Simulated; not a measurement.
# Bi seen along its three axes

Bismuth (Bi) (space group R3̄m, No. 166); a = 4.525 Å and c = 11.647 Å. This is the relaxed structure, by PBEsol.

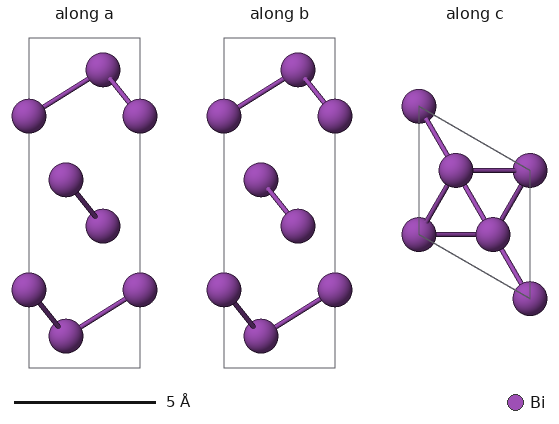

Down c the outline of the cell is a rhombus with angles of 60° and 120°, 4.52 Å on a side. The other two views show the cell's height c = 11.65 Å.

Atoms that lie behind one another merge in such a view: the 12 balls drawn show at 8 places down a, 8 places down b and 6 places down c.

Measured cost: 4.6 s on 8 threads of AMD EPYC 9R45 (Zen 5), shared host (cell relaxation, PBEsol, Bi, 2 atoms, k-mesh 15×15×15, cutoff 420 eV).
